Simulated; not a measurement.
# Ba_Al in Al₂O₃: formation energy and charge states

Ba on an Al site (Ba_Al) in Al₂O₃ (R3̄c), in a supercell of 80 atoms, by PBEsol. Formation energies are given with chemical potentials of the pure elements. For Al that is the Al-rich limit. Other conditions shift all charge states alike, by an amount that depends on the compounds of Ba too. The solid line is the lowest formation energy, dotted lines continue each charge state, and the slope is the charge.

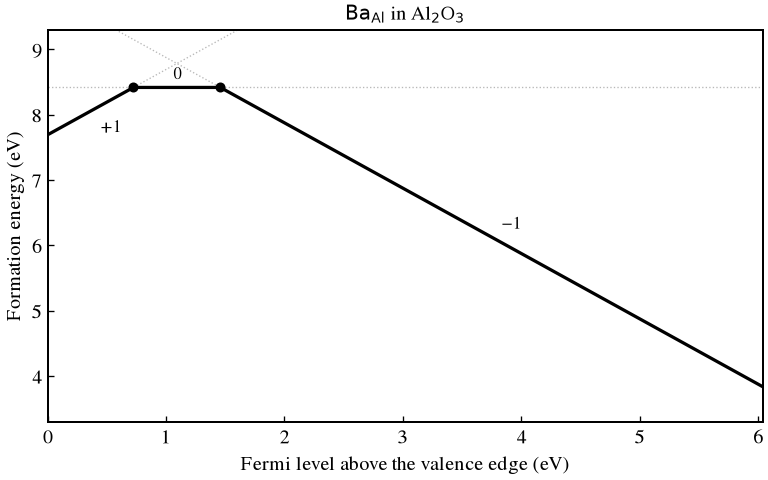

As the Fermi level rises through the gap, the lowest state goes +1 → 0 → −1. The transition levels are ε(+1/0) = 0.73 eV and ε(0/−1) = 1.46 eV, counted from the valence edge.

```
charge state  formation energy at the valence edge (eV)  at the conduction edge (eV)
          +1                                       7.69                        13.73
           0                                       8.42                         8.42
          −1                                       9.88                         3.84
```

Charge states from +1 to −1 were run. Charged states carry corrections for the periodic images and the potential's zero, of up to 0.57 eV. PBEsol gives a gap of 6.04 eV, probably less than the measured one, and it can misplace deep levels by an eV or more. Ba is taken from the pure element. If one of its compounds is more stable under these conditions, the defect costs more, by the same amount in every charge state.

Values given without a source come from calculations.

Wall times in the study that this comes from, which may hold more runs than are used here, all on 4 threads of Arm Neoverse V2, shared host:

| run | level | formula | atoms | charge | k-mesh | cutoff | runs | wall time |
| --- | --- | --- | --- | --- | --- | --- | --- | --- |
| relaxation of atoms | PBEsol | BaAl31O48 | 80 | -1 | 1×1×1 | 420 eV | 1 | 53 s |
| relaxation of atoms | PBEsol, spin-polarised | BaAl31O48 | 80 | 0 | 1×1×1 | 420 eV | 1 | 3.7 min |
| relaxation of atoms | PBEsol | BaAl31O48 | 80 | +1 | 1×1×1 | 420 eV | 1 | 2 min |
| relaxation of atoms | PBEsol, spin-polarised | BaAl31O48 | 80 | +1 | 1×1×1 | 420 eV | 1 | 2.5 min |
| relaxation of atoms and bands | PBEsol | Al2O3 | 10 | 0 | 2×2×2 | 420 eV | 1 | 2.6 s |
| SCF, from a saved state | PBEsol | BaAl31O48 | 80 | -1 | 2×2×2 | 420 eV | 1 | 34 s |
| SCF, from a saved state | PBEsol, spin-polarised | BaAl31O48 | 80 | 0 | 2×2×2 | 420 eV | 3 | 93 s to 2.5 min each |
| SCF and fields at the nuclei, from a saved state | PBEsol, spin-polarised | BaAl31O48 | 80 | 0 | 2×2×2 | 420 eV | 1 | 2.6 min |
| SCF, from a saved state | PBEsol | BaAl31O48 | 80 | +1 | 2×2×2 | 420 eV | 1 | 60 s |
| SCF and fields at the nuclei, from a saved state | PBEsol, spin-polarised | BaAl31O48 | 80 | +1 | 2×2×2 | 420 eV | 1 | 2.5 min |
| SCF and bands | PBEsol | Al2O3 | 10 | 0 | 4×4×4 | 420 eV | 1 | 2.5 s |
| place-levels (post-processing) | PBEsol | BaAl31O48 | 80 | 0 | – | – | 1 | 0.41 s |

Each time is that of one step. Some steps read the files of earlier runs, which need not all be listed here.
